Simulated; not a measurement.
# Density of states of Li₂S by PBEsol and LDA

Li₂S in the cubic space group Fm3̄m, with a = 5.689 Å. The same cell was run with PBEsol and LDA. Each set counts from its own valence-band top. Curves are smoothed (Gaussian, σ = 0.1 eV).

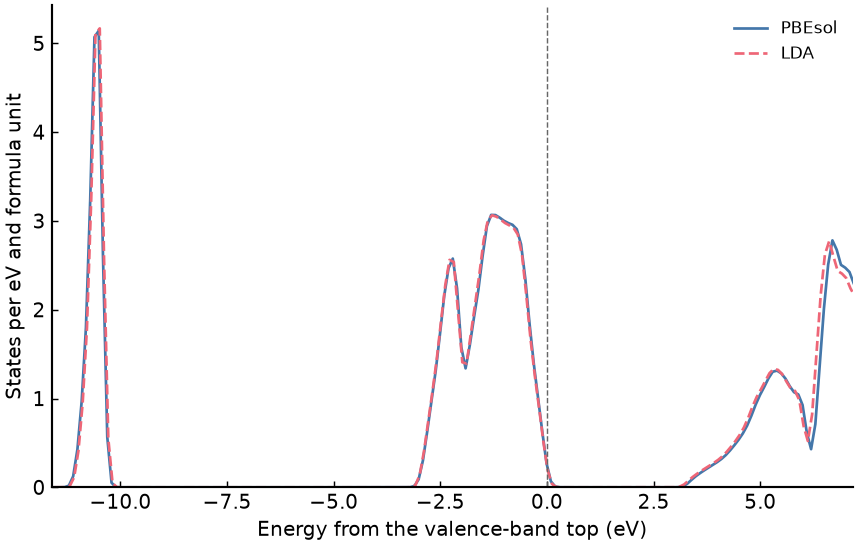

Means are taken over the group of filled bands that holds most of a shell.

```
 level  gap (eV)  mean energy of filled S 3s (eV)  mean energy of filled S 3p (eV)
PBEsol      3.22                           −10.59                            −1.34
   LDA      3.17                           −10.57                            −1.35
```

The gap is 0.05 eV wider with PBEsol. The mean energies in the table differ by less than 0.1 eV.

Unless a measurement is named, the values are calculated.

What the underlying runs cost (SCF, bands and DOS, Li2S, 3 atoms, k-mesh 8×8×8, cutoff 420 eV, dense mesh 14×14×14), all on 2 threads of Arm Neoverse V1, shared host:

| level | wall time |
| --- | --- |
| PBEsol | 3.6 s |
| LDA | 2.6 s |
